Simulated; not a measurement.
**C(101) (R-3m bulk, slab 7 Å thick) with one adsorbed CO2 in a 2 × 1 cell: simulated STM**

Aim: relax C(101) (R-3m bulk, slab 7 Å thick) with one adsorbed CO2 in a 2 × 1 cell, then simulate its STM images at several biases, and see how charge moves on adsorption.

Program: an electronic-structure code. Level of theory: DFT PBE+D3(BJ), scalar-relativistic, plane waves, PAW. These are calculated values, not measurements.

## 1. The starting structure

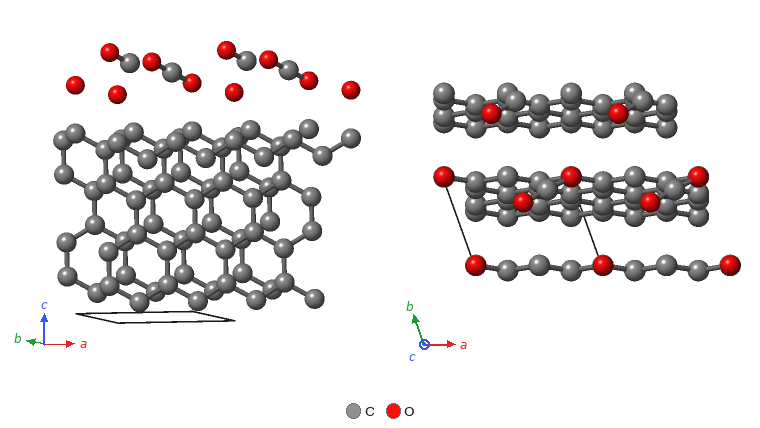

The starting structure, seen from the side (left, normal up) and from above (right) (carbon grey, oxygen red; 2×2 surface cells, with atoms on the cell's edges repeated; the outline under the slab is one cell, and the vacuum is left out).

As a file:

```xyz
19
Lattice="4.9121 0.0000 0.0000 -1.2280 3.4213 0.0000 0.0000 0.0000 29.9850" Properties=species:S:1:pos:R:3 pbc="T T T"
C     1.2280    2.0518   10.0000
C     3.6841    2.0518   10.0000
C     0.0000    2.2511   10.6825
C     2.4561    2.2511   10.6825
C     0.0000    2.4926   12.0808
C     2.4561    2.4926   12.0808
C     1.2280    2.6919   12.7633
C     3.6841    2.6919   12.7633
C     1.2280    2.9333   14.1617
C     3.6841    2.9333   14.1617
C     0.0000    3.1327   14.8442
C     2.4561    3.1327   14.8442
C     0.0000    3.3741   16.2425
C     2.4561    3.3741   16.2425
C     0.0000    0.1522   16.9250
C     2.4561    0.1522   16.9250
O     0.0000    0.1522   18.9450
C     2.7580    3.0786   19.4650
O     1.8319    2.5837   19.9850
```

Slab cut from the bulk at the bulk's listed lattice constants, lower half held.

## 2. Relaxing the atoms

Input file input.yaml:

```yaml
crystal:
  lattice:
    - [4.91210538, 0.0, 0.0]
    - [-1.22802635, 3.42128111, 0.0]
    - [0.0, 0.0, 29.9850034135]
  atoms:
    - { symbol: C, position: [0.39992676, 0.59970705, 0.3335000454] }
    - { symbol: C, position: [0.89992676, 0.59970705, 0.3335000454] }
    - { symbol: C, position: [0.16449133, 0.65796532, 0.3562618368] }
    - { symbol: C, position: [0.66449133, 0.65796532, 0.3562618368] }
    - { symbol: C, position: [0.18213581, 0.72854323, 0.4028957439] }
    - { symbol: C, position: [0.68213581, 0.72854323, 0.4028957439] }
    - { symbol: C, position: [0.446700375, 0.7868015, 0.4256575354] }
    - { symbol: C, position: [0.946700375, 0.7868015, 0.4256575354] }
    - { symbol: C, position: [0.464344855, 0.85737941, 0.4722914507] }
    - { symbol: C, position: [0.964344855, 0.85737941, 0.4722914507] }
    - { symbol: C, position: [0.22890942, 0.91563768, 0.4950532422] }
    - { symbol: C, position: [0.72890942, 0.91563768, 0.4950532422] }
    - { symbol: C, position: [0.2465539, 0.9862156, 0.5416871493] }
    - { symbol: C, position: [0.7465539, 0.9862156, 0.5416871493] }
    - { symbol: C, position: [0.011118465, 0.04447386, 0.5644489407] }
    - { symbol: C, position: [0.511118465, 0.04447386, 0.5644489407] }
    - { symbol: O, position: [0.011118465, 0.04447386, 0.6318159499] }
    - { symbol: C, position: [0.7864294169, 0.8998290501, 0.6491579522] }
    - { symbol: O, position: [0.5617403689, 0.7551842402, 0.6664999546] }
basis:
  ecutwfc: 420
  fft_grid_basis: typed
kpoints:
  mp_grid: { grid: [6, 8, 1] }
hamiltonian:
  xc: pbe
  dispersion: d3bj
scf:
  occupations: { method: gaussian, width: 0.1 }
output:
  forces: true
  eigenvalues: true
efield:
  axis: 3
  dipole_correction: true
  ramp_width: 0.04
relax:
  adjacent_minimum: "off"
  f_tol: 0.04
  max_steps: 40
  constraints: [{ sites: [0, 1, 2, 3, 4, 5, 6, 7] }]
```

Command:

```bash
$ dft run input.yaml --threads 4 --pin off --max-ram 5898MiB --backend cpu --events-out ev --progress --plain --runs-dir out
```

Output:

```text
Warning: RAYON_NUM_THREADS=4 ignored (pool sized by the plan → 4); use --threads N
Engine: dft, aarch64-unknown-linux-gnu
Pseudopotentials: kind: paw
Pseudopotential: C, paw, valence charge 4, recommended cutoff 420 eV (normal), C.paw
Pseudopotential: O, paw, valence charge 6, recommended cutoff 420 eV (normal), O.paw
Functional definition: PBE
  parameter kappa = 0.804
  parameter beta = 0.06672455060314922
  exchange = pbe_x(kappa = kappa, mu = beta*pi^2/3)
  correlation = pbe_c(beta = beta)
Crystal: 19 atoms, lattice volume = 503.919 Å³
Basis set: ecut = 420 eV, 9829 PW (Γ), exchange–correlation on 72×50×432 points (8 copies of the dense FFT grid, shifted against one another)
Bands: 59, of which v1, the nominal top of the filled ones, is band 40 counted from 1 (39 counted from 0)
Symmetry: 1 space group operations
Space group: P1 (ITA 1), of the structure as read, at distance tolerance 8.0e-5 Å
k-points: 26 of 48 (time reversal used)
Non-local potential: C, projectors of the file, l = 0: 2, l = 1: 2, l = 2: 1
Non-local potential: O, projectors of the file, l = 0: 2, l = 1: 2, l = 2: 1
PAW form: soft (Blöchl's): semilocal exchange-correlation on the pseudo side does not see the compensation charge
PAW one-centre angular grid: C, 110 points (default); XC on 64 Gauss nodes
PAW one-centre angular grid: O, 110 points (default); XC on 64 Gauss nodes
Initial density: superposition of atomic densities (neutral atoms: chi_scale 0, normalization atom), corrected by the library's trained network
Initial wavefunctions: pseudopotential atomic-orbital guess
Functional: x = pbe(κ = 0.804, μ = 0.2195149727645171), c = pbe(β = 0.06672455060314922)
SCF iter   1: F=—  HF=-5388.448622 eV  |F-HF|=—  |Δ(HF+E_count)|=         —  Δρ=1.77e-2  dr2=1.15e1  ethr=1.77e-3  p=0.281 e·Å  D=1.01e-1 V/Å  ΔV_dip=-3.02 eV  dr2_dipole=4.37e0  V_vac-E_F(+/−)=4.67/7.69 eV  ⟨swp⟩=11.1  Hψ=9420  notcnv=0  defer=200
efield: sawtooth ramp at fractional position 0.9800 (placed from the atoms, in the widest stretch of the axis that holds none; the zero of the levels goes with the place), width 0.0400; the density the first Hamiltonian is built on has a dipole p = 0.281 e·Å; the dipole correction subtracts the counter field D = 1.01e-1 V/Å, which shifts the + side's vacuum level by -3.02 eV against the − side's; the planar-averaged density in the ramp window peaks in size at 4.2e-6 e/Å³
preconditioner: auto → LDOS  [metal: Δε(μ)=0.009 eV  Ē_g=13.087 eV  σ=0.100 eV  W_gap=0.05  n_scr=76 (ndim 8)  ℏωp=14.4 eV  f_vac=0.586  D(μ)=11.57/eV (n_scr^D=80)  β→1.0]
SCF iter   2: F=—  HF=-5388.249793 eV  |F-HF|=—  |Δ(HF+E_count)|=   1.99e-1  Δρ=1.02e-2  dr2=1.67e0  ethr=1.77e-3  p=0.210 e·Å  D=7.55e-2 V/Å  ΔV_dip=-2.26 eV  dr2_dipole=3.34e-1  V_vac-E_F(+/−)=4.77/7.03 eV  ⟨swp⟩=2.3  Hψ=2091  notcnv=0  defer=245
SCF iter   3: F=—  HF=-5388.209810 eV  |F-HF|=—  |Δ(HF+E_count)|=   4.00e-2  Δρ=4.89e-3  dr2=2.46e-1  ethr=1.77e-3  p=0.207 e·Å  D=7.42e-2 V/Å  ΔV_dip=-2.23 eV  dr2_dipole=1.59e-2  V_vac-E_F(+/−)=4.71/6.94 eV  ⟨swp⟩=2.0  Hψ=1416  notcnv=0  defer=245
SCF iter   4: F=—  HF=-5388.202425 eV  |F-HF|=—  |Δ(HF+E_count)|=   7.39e-3  Δρ=4.06e-3  dr2=2.29e-1  ethr=3.07e-4  p=0.196 e·Å  D=7.03e-2 V/Å  ΔV_dip=-2.11 eV  dr2_dipole=3.96e-2  V_vac-E_F(+/−)=4.72/6.83 eV  ⟨swp⟩=2.5  Hψ=1997  notcnv=0  defer=247
SCF iter   5: F=—  HF=-5388.188198 eV  |F-HF|=—  |Δ(HF+E_count)|=   1.42e-2  Δρ=1.68e-3  dr2=2.41e-2  ethr=2.87e-4  p=0.186 e·Å  D=6.68e-2 V/Å  ΔV_dip=-2.00 eV  dr2_dipole=3.91e-5  V_vac-E_F(+/−)=4.70/6.70 eV  ⟨swp⟩=1.9  Hψ=1773  notcnv=0  defer=243
SCF iter   6: F=—  HF=-5388.187582 eV  |F-HF|=—  |Δ(HF+E_count)|=   6.16e-4  Δρ=8.00e-4  dr2=6.69e-3  ethr=3.01e-5  p=0.185 e·Å  D=6.63e-2 V/Å  ΔV_dip=-1.99 eV  dr2_dipole=1.11e-3  V_vac-E_F(+/−)=4.70/6.69 eV  ⟨swp⟩=1.8  Hψ=1534  notcnv=0  defer=241
SCF iter   7: F=—  HF=-5388.187291 eV  |F-HF|=—  |Δ(HF+E_count)|=   2.91e-4  Δρ=3.94e-4  dr2=1.91e-3  ethr=8.36e-6  p=0.188 e·Å  D=6.75e-2 V/Å  ΔV_dip=-2.02 eV  dr2_dipole=6.02e-4  V_vac-E_F(+/−)=4.69/6.72 eV  ⟨swp⟩=2.1  Hψ=1945  notcnv=0  defer=241
SCF iter   8: F=—  HF=-5388.187254 eV  |F-HF|=—  |Δ(HF+E_count)|=   3.77e-5  Δρ=2.06e-4  dr2=4.64e-4  ethr=2.38e-6  p=0.190 e·Å  D=6.82e-2 V/Å  ΔV_dip=-2.05 eV  dr2_dipole=4.33e-6  V_vac-E_F(+/−)=4.69/6.73 eV  ⟨swp⟩=1.6  Hψ=1401  notcnv=0  defer=241
SCF iter   9: F=—  HF=-5388.187284 eV  |F-HF|=—  |Δ(HF+E_count)|=   3.09e-5  Δρ=9.71e-5  dr2=9.71e-5  ethr=5.80e-7  p=0.192 e·Å  D=6.90e-2 V/Å  ΔV_dip=-2.07 eV  dr2_dipole=2.39e-5  V_vac-E_F(+/−)=4.68/6.75 eV  ⟨swp⟩=2.0  Hψ=1908  notcnv=0  defer=241
SCF iter  10: F=—  HF=-5388.187289 eV  |F-HF|=—  |Δ(HF+E_count)|=   4.14e-6  Δρ=8.10e-5  dr2=7.97e-5  ethr=5.00e-8  p=0.193 e·Å  D=6.93e-2 V/Å  ΔV_dip=-2.08 eV  dr2_dipole=3.08e-6  V_vac-E_F(+/−)=4.68/6.75 eV  ⟨swp⟩=26.1  Hψ=10812  notcnv=0
SCF iter  11: F=—  HF=-5388.187287 eV  |F-HF|=—  |Δ(HF+E_count)|=   1.37e-6  Δρ=6.73e-5  dr2=5.34e-5  ethr=9.96e-8  p=0.193 e·Å  D=6.94e-2 V/Å  ΔV_dip=-2.08 eV  dr2_dipole=2.73e-6  V_vac-E_F(+/−)=4.67/6.76 eV  ⟨swp⟩=1.0  Hψ=1283  notcnv=0
SCF iter  12: F=-5388.187279 eV  HF=-5388.187287 eV  |F-HF|=8.04e-6  |Δ(HF+E_count)|=   1.34e-7  Δρ=3.91e-5  dr2=1.43e-5  ethr=5.00e-8  p=0.194 e·Å  D=6.96e-2 V/Å  ΔV_dip=-2.09 eV  dr2_dipole=7.65e-7  V_vac-E_F(+/−)=4.67/6.76 eV  ⟨swp⟩=13.8  Hψ=6571  notcnv=0
SCF 1 converged in 12 iterations: F = -5388.187279 eV  dr2 = 1.43e-5
relax step   1: F+E_penalty+E_count = -5388.18727901 eV  Δ(F+E_penalty+E_count) = +0.000e0 eV  max|allowed force component| = 3.875e0 eV/Å  Δτ_max = 0.0000 Å  (12 SCF iters, dr2 threshold 4.00e-5 eV, accepted)
[... from here on, the SCF cycles and remarks between the steps are left out ...]
relax step   2: F+E_penalty+E_count = -5388.58163112 eV  Δ(F+E_penalty+E_count) = -3.944e-1 eV  max|allowed force component| = 2.313e0 eV/Å  Δτ_max = 0.1322 Å  (9 SCF iters, dr2 threshold 1.00e-4 eV, accepted)
relax step   3: F+E_penalty+E_count = -5388.75150157 eV  Δ(F+E_penalty+E_count) = -1.699e-1 eV  max|allowed force component| = 6.615e-1 eV/Å  Δτ_max = 0.1819 Å  (9 SCF iters, dr2 threshold 1.00e-4 eV, accepted)
relax step   4: F+E_penalty+E_count = -5388.78654708 eV  Δ(F+E_penalty+E_count) = -3.505e-2 eV  max|allowed force component| = 3.662e-1 eV/Å  Δτ_max = 0.0731 Å  (8 SCF iters, dr2 threshold 3.58e-5 eV, accepted)
relax step   5: F+E_penalty+E_count = -5388.79581903 eV  Δ(F+E_penalty+E_count) = -9.272e-3 eV  max|allowed force component| = 2.541e-1 eV/Å  Δτ_max = 0.0870 Å  (7 SCF iters, dr2 threshold 1.10e-5 eV, accepted)
relax step   6: F+E_penalty+E_count = -5388.80584403 eV  Δ(F+E_penalty+E_count) = -1.003e-2 eV  max|allowed force component| = 2.221e-1 eV/Å  Δτ_max = 0.1950 Å  (8 SCF iters, dr2 threshold 1.98e-5 eV, accepted)
relax step   7: F+E_penalty+E_count = -5388.81264356 eV  Δ(F+E_penalty+E_count) = -6.800e-3 eV  max|allowed force component| = 2.756e-1 eV/Å  Δτ_max = 0.1247 Å  (8 SCF iters, dr2 threshold 2.38e-5 eV, accepted)
relax step   8: F+E_penalty+E_count = -5388.83758019 eV  Δ(F+E_penalty+E_count) = -2.494e-2 eV  max|allowed force component| = 5.299e-1 eV/Å  Δτ_max = 0.1968 Å  (8 SCF iters, dr2 threshold 5.80e-5 eV, accepted)
relax step   9: F+E_penalty+E_count = -5388.91125132 eV  Δ(F+E_penalty+E_count) = -7.367e-2 eV  max|allowed force component| = 1.186e0 eV/Å  Δτ_max = 0.1951 Å  (8 SCF iters, dr2 threshold 1.00e-4 eV, accepted)
relax step  10: F+E_penalty+E_count = -5389.10779763 eV  Δ(F+E_penalty+E_count) = -1.965e-1 eV  max|allowed force component| = 1.696e0 eV/Å  Δτ_max = 0.1951 Å  (8 SCF iters, dr2 threshold 1.00e-4 eV, accepted)
relax step  11: F+E_penalty+E_count = -5389.45643939 eV  Δ(F+E_penalty+E_count) = -3.486e-1 eV  max|allowed force component| = 5.150e0 eV/Å  Δτ_max = 0.1943 Å  (9 SCF iters, dr2 threshold 1.00e-4 eV, accepted)
relax step  12: F+E_penalty+E_count = -5390.53689898 eV  Δ(F+E_penalty+E_count) = -1.080e0 eV  max|allowed force component| = 4.668e0 eV/Å  Δτ_max = 0.1993 Å  (10 SCF iters, dr2 threshold 1.00e-4 eV, accepted)
relax step  13: F+E_penalty+E_count = -5392.04105782 eV  Δ(F+E_penalty+E_count) = -1.504e0 eV  max|allowed force component| = 3.882e0 eV/Å  Δτ_max = 0.1953 Å  (9 SCF iters, dr2 threshold 1.00e-4 eV, accepted)
relax step  14: F+E_penalty+E_count = -5392.85491508 eV  Δ(F+E_penalty+E_count) = -8.139e-1 eV  max|allowed force component| = 1.841e0 eV/Å  Δτ_max = 0.1947 Å  (8 SCF iters, dr2 threshold 1.00e-4 eV, accepted)
relax step  15: F+E_penalty+E_count = -5393.04369073 eV  Δ(F+E_penalty+E_count) = -1.888e-1 eV  max|allowed force component| = 1.451e0 eV/Å  Δτ_max = 0.2000 Å  (7 SCF iters, dr2 threshold 1.00e-4 eV, accepted)
relax step  16: F+E_penalty+E_count = -5393.11210990 eV  Δ(F+E_penalty+E_count) = -6.842e-2 eV  max|allowed force component| = 1.990e0 eV/Å  Δτ_max = 0.1056 Å  (7 SCF iters, dr2 threshold 1.00e-4 eV, accepted)
relax step  17: F+E_penalty+E_count = -5393.14223829 eV  Δ(F+E_penalty+E_count) = -3.013e-2 eV  max|allowed force component| = 8.481e-1 eV/Å  Δτ_max = 0.1358 Å  (7 SCF iters, dr2 threshold 1.00e-4 eV, accepted)
relax step  18: F+E_penalty+E_count = -5393.16168731 eV  Δ(F+E_penalty+E_count) = -1.945e-2 eV  max|allowed force component| = 9.051e-2 eV/Å  Δτ_max = 0.1249 Å  (6 SCF iters, dr2 threshold 1.00e-4 eV, accepted)
relax step  19: F+E_penalty+E_count = -5393.17016769 eV  Δ(F+E_penalty+E_count) = -8.480e-3 eV  max|allowed force component| = 4.085e-1 eV/Å  Δτ_max = 0.1879 Å  (9 SCF iters, accepted)
relax step  20: F+E_penalty+E_count = -5393.18295572 eV  Δ(F+E_penalty+E_count) = -1.279e-2 eV  max|allowed force component| = 2.279e-1 eV/Å  Δτ_max = 0.1950 Å  (6 SCF iters, dr2 threshold 1.04e-5 eV, accepted)
relax step  21: F+E_penalty+E_count = -5393.19422190 eV  Δ(F+E_penalty+E_count) = -1.127e-2 eV  max|allowed force component| = 2.252e-1 eV/Å  Δτ_max = 0.1948 Å  (5 SCF iters, dr2 threshold 1.62e-5 eV, accepted)
relax step  22: F+E_penalty+E_count = -5393.20498764 eV  Δ(F+E_penalty+E_count) = -1.077e-2 eV  max|allowed force component| = 2.700e-1 eV/Å  Δτ_max = 0.1944 Å  (5 SCF iters, dr2 threshold 1.58e-5 eV, accepted)
relax step  23: F+E_penalty+E_count = -5393.21323111 eV  Δ(F+E_penalty+E_count) = -8.243e-3 eV  max|allowed force component| = 3.173e-1 eV/Å  Δτ_max = 0.1950 Å  (5 SCF iters, dr2 threshold 7.12e-5 eV, accepted)
relax step  24: F+E_penalty+E_count = -5393.21796829 eV  Δ(F+E_penalty+E_count) = -4.737e-3 eV  max|allowed force component| = 2.451e-1 eV/Å  Δτ_max = 0.1561 Å  (5 SCF iters, dr2 threshold 1.00e-4 eV, accepted)
relax step  25: F+E_penalty+E_count = -5393.21897209 eV  Δ(F+E_penalty+E_count) = -1.004e-3 eV  max|allowed force component| = 2.057e-1 eV/Å  Δτ_max = 0.0301 Å  (4 SCF iters, dr2 threshold 3.58e-5 eV, accepted)
relax step  26: F+E_penalty+E_count = -5393.21945582 eV  Δ(F+E_penalty+E_count) = -4.837e-4 eV  max|allowed force component| = 4.587e-2 eV/Å  Δτ_max = 0.0075 Å  (4 SCF iters, dr2 threshold 2.53e-5 eV, accepted)
relax step  27: F+E_penalty+E_count = -5393.21953321 eV  Δ(F+E_penalty+E_count) = -7.739e-5 eV  max|allowed force component| = 1.639e-2 eV/Å  Δτ_max = 0.0069 Å  (6 SCF iters, accepted)
SCF converged after 6 iterations
Free energy (F): -5393.219533 eV
Harris-Foulkes:  -5393.219533 eV  (|F-HF|=3.05e-7)
Internal energy: -5393.178527 eV  (E = F + TS)
E sigma→0 (E₀):  -5393.199030 eV
Entropy (-TS):   -0.041006 eV (-2.158 meV/atom)
Fermi energy:    -2.541044 eV
Dipole field:    D = -0.018642 V/Å  (p = -0.051915 e·Å, saw-weighted, corrected)
Work function:   Φ+ = 7.2823 eV   Φ− = 6.7233 eV
Levels:          The Fermi level and band energies are counted from a zero that moves with the ramp; work functions are not
--- Per-component energies (eV) ---
  E_band       = -905.824108
  E_kinetic    = 1877.759791
  E_local      = -78860.727876  (includes V_loc(G=0)·N_el)
  E_nonlocal   = 561.786210
  E_hartree    = 38444.290579
  E_xc         = -955.579739
  E_vxc        = -1187.777854  (∫ρ·V_xc dr)
  E_paw        = -2003.006348  (= ΣΔE_a)
  E_vpaw       = -184.626356  (= ΣTr[D̂ρ^β])
  E_aug_tail   = 0.004980  (compensation charges beyond the density's cutoff)
  E_efield     = 0.000484  (sawtooth field / dipole correction)
  E_vefield    = -0.810360  (∫n·V_field dr)
  E_ewald      = 35544.669811
  E_disp       = -2.376421  (pairwise vdW)
  E_smearing   = -0.041006  (= −TS)
  E_closure    = 0.000000  (closes the sum)
  Σ components = -5393.219533   (vs F -5393.219533, Δ=0.00e0)
--- Forces (eV/Å), atoms counted from 1 ---
  atom   1  C      0.03635343     0.74233113     1.74144080
  atom   2  C     -0.03103772     0.74786109     1.74890798
  atom   3  C     -0.00988400    -1.29478230    -2.88823104
  atom   4  C      0.00325132    -1.28665846    -2.82585839
  atom   5  C     -0.01165324     0.89710973     0.85889432
  atom   6  C      0.01571158     0.93382138     1.17279541
  atom   7  C     -0.44687229    -0.36409594     0.10376978
  atom   8  C      0.43917488    -0.37812202     0.09172761
  atom   9  C      0.00103277    -0.00065153    -0.00063461
  atom  10  C      0.00040006     0.00104092     0.00424210
  atom  11  C     -0.00318098     0.00234301     0.00592832
  atom  12  C     -0.00403086     0.00231709     0.00600159
  atom  13  C      0.00993555    -0.00156819    -0.00818650
  atom  14  C     -0.00417721     0.00091155     0.00136978
  atom  15  C      0.00343174     0.00256413     0.00720583
  atom  16  C     -0.01638987    -0.00250287    -0.01033548
  atom  17  O      0.00762039     0.00334192     0.00471556
  atom  18  C      0.00915229    -0.00673674    -0.01596957
  atom  19  O      0.00117308     0.00149236     0.00224297
  max |Σ_I F_I| component: 2.64e-5 eV/Å
--- Band table (eV; the first three rows and the last of 26) ---
  k-point 0: bands = ["-25.5310", "-23.9302", "-21.6590", "-20.6157", "-19.0394", "-17.4610", "-17.3153", "-17.2006", "-16.8411", "-16.1417", "-15.3149", "-14.7545", "-14.0916", "-13.6773", "-13.3485", "-12.2990", "-11.8001", "-10.5613", "-9.8251", "-9.5166", "-9.2456", "-8.9354", "-8.5280", "-8.3416", "-8.2863", "-7.8001", "-7.4029", "-7.2900", "-6.8429", "-6.7487", "-6.4365", "-5.7955", "-5.5985", "-5.1128", "-4.9193", "-4.7717", "-4.4015", "-4.2743", "-2.9356", "-2.8839", "-2.6197", "-1.6516", "-0.5336", "0.1492", "0.3415", "0.6404", "1.8418", "2.3772", "2.9747", "3.2921", "3.8259", "4.0393", "4.3883", "4.6247", "4.8936", "5.2095", "5.4417", "5.6057", "5.8511"]
[... 3 lines left out ...]
--- Relaxed structure (27 steps of the walk, 27 accepted, 0 SCFs on fresh bases) ---
  F+E_penalty+E_count = -5393.21953321 eV   max|allowed force component| = 1.639e-2 eV/Å
  atoms:
    - { symbol: C, position: [0.39992676000000005, 0.59970705, 0.3335000454] }
    - { symbol: C, position: [0.89992676, 0.59970705, 0.3335000454] }
    - { symbol: C, position: [0.16449133, 0.65796532, 0.3562618368] }
    - { symbol: C, position: [0.6644913299999999, 0.65796532, 0.3562618368] }
    - { symbol: C, position: [0.18213581, 0.72854323, 0.40289574390000005] }
    - { symbol: C, position: [0.6821358099999999, 0.72854323, 0.40289574390000005] }
    - { symbol: C, position: [0.4467003749999999, 0.7868015, 0.42565753540000006] }
    - { symbol: C, position: [0.9467003749999999, 0.7868015, 0.42565753540000006] }
    - { symbol: C, position: [0.471209115177895, 0.895487376364821, 0.47178409781279945] }
    - { symbol: C, position: [0.9763953882803853, 0.8950311738951694, 0.47171912330860183] }
    - { symbol: C, position: [0.23987889201168142, 0.9600909602679788, 0.4958150148051268] }
    - { symbol: C, position: [0.7375203309549039, 0.9480303128538884, 0.4931198527653022] }
    - { symbol: C, position: [0.2754520784527633, 1.0960352866172387, 0.54260269773553] }
    - { symbol: C, position: [0.7676100421486852, 1.0719761663217284, 0.5375087257580364] }
    - { symbol: C, position: [0.028335869329521, 0.15357495389699563, 0.5620616402183428] }
    - { symbol: C, position: [0.5546534340622367, 0.15563549151173475, 0.5621181066756396] }
    - { symbol: O, position: [-0.004010447580397938, 0.293515664480168, 0.6023869418198782] }
    - { symbol: C, position: [0.692429930098116, 1.312385156398444, 0.6049768908384234] }
    - { symbol: O, position: [0.6243034064671382, 1.455654587798859, 0.6368172390974925] }
```

Wall time 10 min (4 threads of Arm Neoverse V2, shared host); peak memory 1.6 GiB.

Relaxation path:

| step | energy from step 1 (eV/cell) | largest force component (eV/Å) |
| --- | --- | --- |
| 1 | 0.0000 | 3.8749 |
| 2 | -0.3944 | 2.3128 |
| 3 | -0.5642 | 0.6615 |
| 4 | -0.5993 | 0.3662 |
| 5 | -0.6085 | 0.2541 |
| 6 | -0.6186 | 0.2221 |
| 7 | -0.6254 | 0.2756 |
| 8 | -0.6503 | 0.5299 |
| 9 | -0.7240 | 1.1862 |
| 10 | -0.9205 | 1.6958 |
| 11 | -1.2692 | 5.1497 |
| 12 | -2.3496 | 4.6682 |
| 13 | -3.8538 | 3.8820 |
| 14 | -4.6676 | 1.8410 |
| 15 | -4.8564 | 1.4511 |
| 16 | -4.9248 | 1.9898 |
| 17 | -4.9550 | 0.8481 |
| 18 | -4.9744 | 0.0905 |
| 19 | -4.9829 | 0.4085 |
| 20 | -4.9957 | 0.2279 |
| 21 | -5.0069 | 0.2252 |
| 22 | -5.0177 | 0.2700 |
| 23 | -5.0260 | 0.3173 |
| 24 | -5.0307 | 0.2451 |
| 25 | -5.0317 | 0.2057 |
| 26 | -5.0322 | 0.0459 |
| 27 | -5.0323 | 0.0164 |

Step 1 is the start.

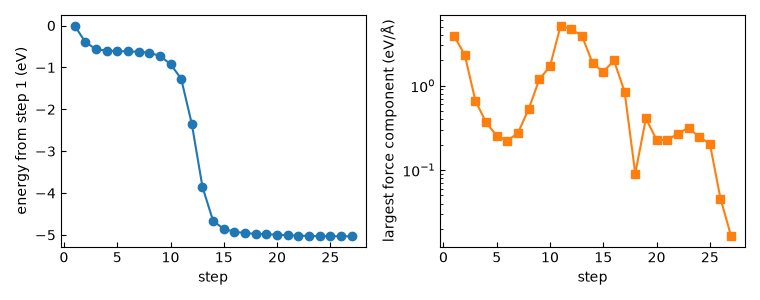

Energy and largest force along the relaxation.

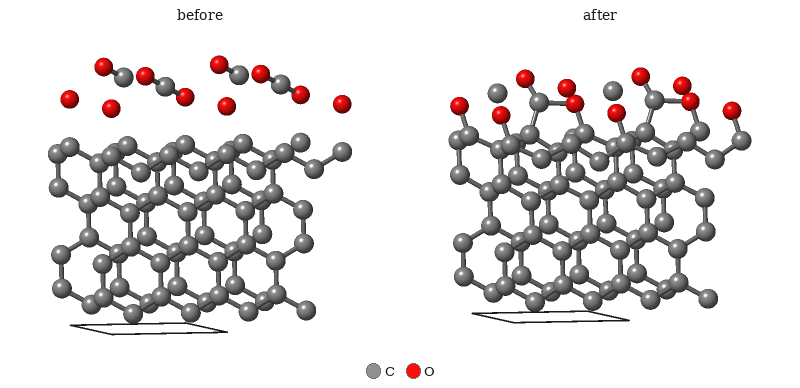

Before and after, at one scale.

A dipole layer in the vacuum cancels the field that periodic copies would set up if the slab's two faces differ.

Atoms 1, 2, 3, 4, 5, 6, 7, 8, counted from 1, stay fixed.

Read from this run: work function 7.28 eV (top face), 6.72 eV (bottom face); dipole along +c -0.052 e·Å per cell.

(Part 1 of 4 ends here.)
